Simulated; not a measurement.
# Br_F in LiF (Fm-3m), charge −1, part 2 of 2

One charge state (−1) of a substitutional impurity in LiF (Fm-3m), run in a cell of 54 host atoms with 1 F taken out and 1 Br put in.

Plane-wave PAW DFT, PBEsol; relaxation and single points of a defect supercell at fixed charge in a uniform background.

So far: Set-up; Relaxation, PBEsol.

### Step 3. Single point

Level of this step: plane-wave PAW DFT, PBEsol; single point of a charged defect supercell on the structure relaxed with PBEsol; PAW set soft_1.

Defect states can disperse in a cell of this size, so the energy is taken again at a 2×2×2 shifted mesh, on the relaxed structure. This run also reports how far each state near the gap is spread, and the spin density at the nuclei.

The sampling is now a 2×2×2 shifted mesh.

The input, qm1_M1.point/input.yaml:

```yaml
crystal:
  checkpoint: "../qm1_M1.relax.run"
  host: checkpoint
total_charge: -1
basis:
  ecutwfc: 420
  xc_grid: 2
hamiltonian:
  xc: pbesol
  pseudopotentials: { kind: paw, paw: { folder: soft_1 }, xc_functional: pbe }
kpoints:
  mp_grid: { grid: [2, 2, 2], shift: [0.5, 0.5, 0.5] }
magnetization:
  spin_polarized: true
  initial_magnetization: 1
  spin_locking: { lock_magnetization: hard }
scf:
  occupations: { method: fermi_dirac, width: 0.01 }
  max_iter: 80
output:
  forces: true
  eigenvalues: true
  charged_corrections:
    epsilon: 2.09
    static_epsilon: 9.46
    defect_position: [0.5, 0.5, 0.5]
  eigenstates: { localisation: true }
  populations: true
  efg: {}
  band_densities: [{ bands: [v1, v1] }, { bands: [c1, c1] }]
  write_density: true
  write_potential: true
  volumetric_format: npy
checkpoint:
  read: "../qm1_M1.relax.run"
  write: "../qm1_M1.point.run"
  compress: false
  write_wavefunctions: false
  write_every: 100000
```

Launch:

```console
dft run input.yaml --threads 4 --pin off --max-ram 7536MiB --backend cpu --events-out ev --progress --plain --runs-dir out
```

Numbers of over 12 decimals in the logs are rounded to 6 here.

What it wrote:

```text
[...]
crystal.checkpoint: the structure is that of <dir>, a `relax` run, at its step 5: its result, under pbesol at a charge of -1 e; 54 atoms read, 0 with a starting moment; crystal.structure_sha256 for this input is
[...]
Crystal: 54 atoms, lattice volume = 434.138 Å³
Basis set: ecut = 420 eV, 8441 PW (Γ), exchange–correlation on 120×120×120 points (8 copies of the dense FFT grid, shifted against one another)
Bands: 190, of which v1, the nominal top of the filled ones, is band 136 counted from 1 (135 counted from 0)
Symmetry: 1 space group operations
[...]
k-points: 4 of 8 (time reversal used)
[...]
Starting moments: Σ|m| = 1 μB on 54 of 54 sites; this step starts from the density that it was given
[...]
iter 1 solved again at ethr=1.10e-6 eV; its pass at ethr=3.10e-3 eV (dr2=2.98e-3 eV) is discarded
[...]
SCF iter   8: F=-29099.365248 eV  HF=-29099.365248 eV  |F-HF|=3.42e-10  |Δ(HF+E_count)|=   1.12e-9  Δρ=2.35e-7 (↑2.23e-7 ↓2.35e-7)  dr2=4.95e-10  dr2_m=9.12e-12  M=1.000 μB ∫|m|=1.019 μB  ethr=1.00e-12  ⟨swp⟩=5.5  Hψ=5456  notcnv=0
SCF 1 converged in 8 iterations: F = -29099.365248 eV  dr2 = 4.95e-10
[...]
SCF converged after 8 iterations
Stability checked in part: among states of this total moment the steps that led to this state did not find it unstable. No probe was made; neither looks for a lower state of another moment (fixed_total_moment; see scf.lower_state_search)
Magnetization: 1.0000 μB (136.0000 up, 135.0000 down)
Absolute magnetization: 1.0199 μB (∫|ρ↑−ρ↓|, with the PAW one-centre terms)
[...]
Per-site moments (μB) at R_I (Å): [(0.00641643, 0.807614), (0.0043703, 0.825572), (0.00642208, 0.799100), [... 51 left out ...]
Free energy (F): -29099.365248 eV
[...]
Internal energy: -29099.365248 eV  (E = F + TS)
E sigma→0 (E₀):  -29099.365248 eV
Entropy (-TS):   -0.000000 eV (-0.000 meV/atom)
Fermi energy:    11.011564 (↑ 11.370167, ↓ 6.929715) eV
[...]
--- Forces (eV/Å), atoms counted from 1 ---
  atom   1  Li     0.00000671    -0.00010082    -0.00022785
  atom   2  F      0.00990401     0.00963610     0.00870461
  [... 9 atoms left out ...]
  atom  12  F     -0.01293655     0.00091674     0.01297765
  [... 11 atoms left out ...]
  atom  24  F      0.00064173    -0.01338504     0.01301870
  [... 3 atoms left out ...]
  atom  28  Br    -0.00009385     0.00028343    -0.00037993
  atom  29  Li     0.00424245     0.00465346    -0.00432759
  atom  30  F     -0.00050027    -0.00039716    -0.00548068
  [... 2 atoms left out ...]
  atom  33  Li     0.00359220    -0.00415207     0.00493227
  [... 1 atom left out ...]
  atom  35  Li     0.00385587    -0.00426767    -0.00493034
  [... 9 atoms left out ...]
  atom  45  Li    -0.00381264     0.00480411     0.00491125
  [... 1 atom left out ...]
  atom  47  Li    -0.00381969     0.00407117    -0.00464103
  [... 3 atoms left out ...]
  atom  51  Li    -0.00414719    -0.00456459     0.00399432
  [... 3 atoms left out ...]
  max |Σ_I F_I| component: 8.30e-8 eV/Å
--- PAW observables at the nuclei: V_zz in 10²¹ V/m², potentials from the cell's mean, atoms counted from 1 ---
  [... 22 lines on atoms farther from the defect left out ...]
  atom  12  F  V_zz =    -1.837179   η = 0.5697   by run symmetry: allowed
            electrostatic potential = -735.345630 V   contact ρ = 3115.640931 e/Å³   contact ρ_s (e/Å³): all electrons +0.681494, valence +0.703900
  [... 22 lines on atoms farther from the defect left out ...]
  atom  24  F  V_zz =    -1.836949   η = 0.5697   by run symmetry: allowed
[...]
atom  28  Br V_zz =    +0.220171   η = 0.0029   by run symmetry: allowed
[...]
atom  29  Li V_zz =    -0.074071   η = 0.0284   by run symmetry: allowed
[...]
atom  30  F  V_zz =    -1.806407   η = 0.5594   by run symmetry: allowed
[...]
atom  33  Li V_zz =    -0.074003   η = 0.0265   by run symmetry: allowed
[...]
atom  35  Li V_zz =    -0.073988   η = 0.0268   by run symmetry: allowed
[...]
atom  45  Li V_zz =    -0.074027   η = 0.0267   by run symmetry: allowed
[...]
atom  47  Li V_zz =    -0.073995   η = 0.0266   by run symmetry: allowed
[...]
atom  51  Li V_zz =    -0.074021   η = 0.0287   by run symmetry: allowed
[...]
--- Charged-cell corrections in eV (Makov–Payne, q = -1.000 e, ε = 2.090 of the electrons, 9.460 with the ions) ---
[...]
E_corr1          = +1.314032  (monopole, q²α_M/2εL)
  F Makov-Payne    = n/a  (the rows are of the electrons' constant alone; dft place-levels tells what screens the charge)
[...]
--- Band table (eV; the first three rows and the last of 8) ---
[...]
[... further k-points left out ...]
--- Löwdin populations: 54 sites ---
  site symbol       q [e]    m [muB]
     0     Li      2.2593     0.0405
     1      F      7.7280     0.0095
  [... 9 atoms left out ...]
    11      F      7.7297     0.0078
  [... 11 atoms left out ...]
    23      F      7.7297     0.0078
  [... 3 atoms left out ...]
    27     Br      7.5240     0.0191
    28     Li      2.2651     0.0174
    29      F      7.7296     0.0077
  [... 2 atoms left out ...]
    32     Li      2.2651     0.0173
  [... 1 atom left out ...]
    34     Li      2.2651     0.0173
  [... 9 atoms left out ...]
    44     Li      2.2651     0.0173
  [... 1 atom left out ...]
    46     Li      2.2651     0.0173
  [... 3 atoms left out ...]
    50     Li      2.2650     0.0173
  [... 3 atoms left out ...]
  spilling = 0.006230 (of n_electrons = 271.000000)
--- Band densities, each state counted as filled ---
  window                                       electrons  max residual (eV)  cut levels
  bands: [v1, v1]                    1.000000 + 1.000000             1.1e-4           0
  bands: [c1, c1]                    1.000000 + 1.000000             1.1e-4           0
```

It took 70 s on 4 threads of Arm Neoverse V1, shared host; peak memory 2 GiB; 4.4 min of CPU time.

Under PBEsol at a 2×2×2 shifted mesh the largest force component on this structure is 0.02 eV/Å.

From eigenstates.tsv, first k-point; energies on the run's zero. The participation number counts the atoms that a state is spread over, of 54; bands count from 0.

```csv
spin,band,energy (eV),occupation,participation,largest share on,share
down,129,1.235,1.00,14.9,F2,0.12
down,130,1.280,1.00,24.0,F4,0.06
down,131,1.280,1.00,23.9,F36,0.06
down,132,2.897,1.00,3.2,Br28,0.55
down,133,3.032,1.00,3.4,Br28,0.52
down,134,3.032,1.00,3.4,Br28,0.52
down,135,10.820,0.00,52.8,F6,0.02
down,136,11.672,0.00,42.1,Br28,0.05
down,137,11.857,0.00,45.4,Li11,0.03
down,138,11.910,0.00,36.6,Br28,0.06
down,139,11.911,0.00,36.6,Br28,0.06
up,130,1.268,1.00,24.0,F4,0.06
up,131,1.268,1.00,23.9,F36,0.06
up,132,2.889,1.00,3.2,Br28,0.55
up,133,3.025,1.00,3.4,Br28,0.52
up,134,3.025,1.00,3.4,Br28,0.52
up,135,10.683,1.00,52.6,F6,0.02
up,136,11.575,0.00,42.7,Br28,0.05
up,137,11.725,0.00,45.3,Li11,0.03
up,138,11.818,0.00,37.2,Br28,0.06
up,139,11.818,0.00,37.2,Br28,0.06
up,140,12.119,0.00,42.8,F18,0.04
```

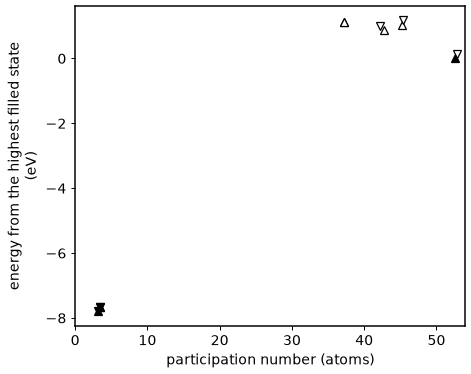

States next to the filling edge at the first k-point: energy against spread. Filled marks are occupied, open marks empty; triangles up and down are the spins.

Valence electrons by atom (Löwdin), nearest atoms first, with the excess over far atoms of the same element, which can also hold differences between inequivalent host sites (the log counts sites from 0):

```csv
atom,distance from the centre (Å),electrons,excess
Br28,0.00,7.524,-
Li29,2.25,2.265,0.013
Li35,2.25,2.265,0.013
Li47,2.25,2.265,0.013
Li33,2.26,2.265,0.013
Li45,2.26,2.265,0.013
Li51,2.26,2.265,0.013
F12,2.90,7.730,0.001
```

The atoms' spheres hold 0.26 of the 1 μB, none over 0.01 μB.

Contact couplings A = (2/3) μ0 ge μB gN μN ρs / (2S h), for each element's most abundant magnetic isotope:

```csv
atom,isotope,distance from the centre (Å),contact spin density (e/Å³),A (MHz)
F6,19F,4.05,1.20,748.9
F18,19F,4.05,1.20,748.6
F14,19F,4.05,1.20,748.5
F38,19F,4.05,1.20,748.3
F42,19F,4.05,1.2,748.2
F50,19F,4.05,1.20,747.9
F2,19F,4.91,0.996,621.1
F54,19F,4.91,0.996,620.7
F4,19F,4.91,0.939,585.4
F52,19F,4.91,0.939,585.2
```

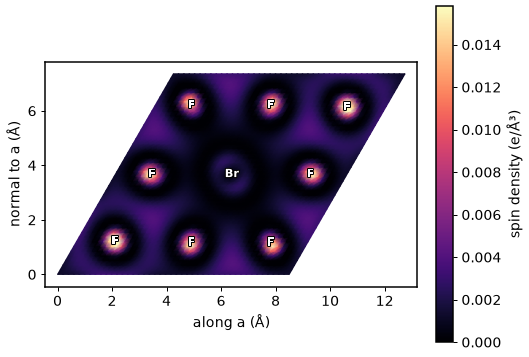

Spin density in the ac plane at fractional y = 0.500, through the centre, with atoms of F and Br within 0.45 Å of it.

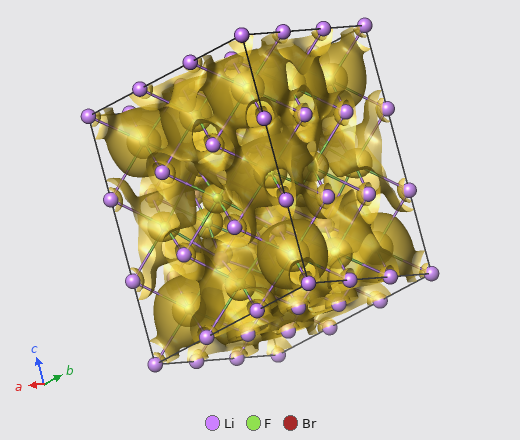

Surface of spin density = 0.0025 e/Å³, which holds about 70 % of the integral of its size. Bonds to atoms that aren't drawn are left out.

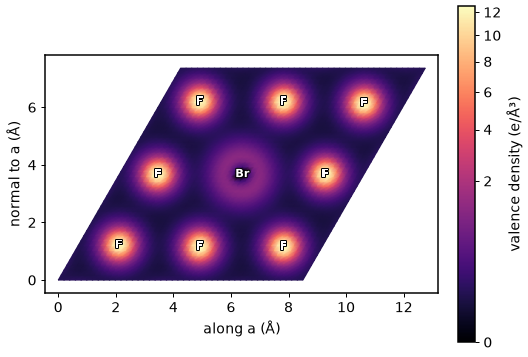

Valence density in the ac plane at fractional y = 0.500, through the centre, with atoms of F and Br within 0.45 Å of it. It is the smooth field of the valence electrons, not physical close to the nuclei. The colour scale is stretched toward low values.

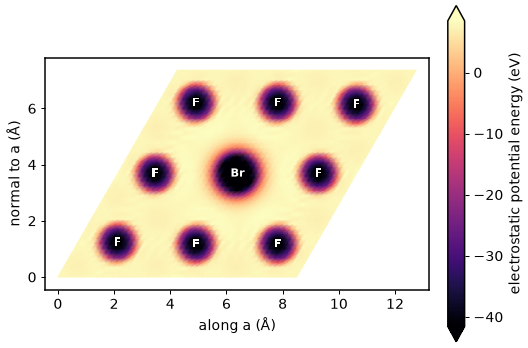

Electrostatic potential energy in the ac plane at fractional y = 0.500, through the centre, with atoms of F and Br within 0.45 Å of it. With pseudopotentials it is smooth inside the atoms' cores, unlike the true potential.

From the caveats of place-levels on the PBEsol run of this state at a 2×2×2 shifted mesh, each cut to its opening words:

- charge −1 (1 μB): it parts from the run at its places by a charge that spreads by about 2.3 Å along one vector (1.2 Å or more is wide), by its potential at epsilon 2.09, taken [...]
- charge −1 (1 μB): a band-filling correction moves a carrier to the host's band edge, which changes its energy by -0.766 eV
- charge −1 (1 μB): its alignment with the host at atomic sites is doubtful: the cell is too small to show whether the defect's potential has decayed: take a larger one
- charge −1 (1 μB): its moments are held at its close (magnetization.spin_locking), by a field of 0.191 eV a Bohr magneton, and its energy and levels are of the state that this [...]

### Step 4. Summary of results

```
charge                                                                 : −1
total moment                                                           : 1.00 μB, locked in the input
energy gained in the first finished relaxation of this state as set up : 2.78 eV, from the randomly displaced start
largest displacement from the ideal sites                              : 0.25 Å
neighbours of Br28                                                     : Li 2.26, Li 2.26, Li 2.26, Li 2.26, Li 2.26, Li 2.26 Å
move of Br28 off its site                                              : 0.00 Å
states at the filling edge                                             : highest filled above lowest empty
```

**Reading.** At charge −1 the cell relaxes by 2.78 eV from its start (a figure that depends in part on that start) in its first finished relaxation; after the last one (PBEsol) atoms stand up to 0.25 Å from the ideal sites. place-levels (PBEsol) holds charge −1 at 1 μB, and puts (0/−1) at 9.13 eV (with band filling) above the valence top, with a gap of 9.06 eV. The energy fell by 2.775 eV from the randomly displaced start; against the sites as typed, Li47 ends farthest off, by 0.25 Å. Against a neutral run at the same places, place-levels reads the difference in charge as wide (2.29 Å where it is widest against the cell, wide from 1.20 Å); the carrier so read can be that of either run. Under PBEsol at a 2×2×2 shifted mesh, the highest filled level lies above the lowest empty one, over k-points or spin channels, under a smearing of 0.01 eV. Under PBEsol at a 2×2×2 shifted mesh, the place-levels run that reads this state adds a band-filling term of -0.77 eV, which it does where it finds carriers beyond a band edge of the host. Under PBEsol the spin or a carrier reads as spread out; as far as it is, those hyperfine couplings shrink as the cell grows and aren't those of a centre alone. Keep in mind: the images are only 8.5 Å apart; PBEsol makes the gap too small and tends to spread out bound carriers.

[Logs are printed without paths, hosts, clocks, repeated set-up lines and the standing remarks that a program may print on its own settings, such as how far it seeks lower states.]

[Hosts, paths, dates, database ids (printed as entryN), source tags and the programs' standing remarks are cut or masked in the printed files.]

[A defect's name tells the site on which it was built; relaxed atoms can leave that site.]

[For some hosts the program warned that the k-mesh of the response run may be too coarse for force constants and the static dielectric constant; such warnings are not shown here.]
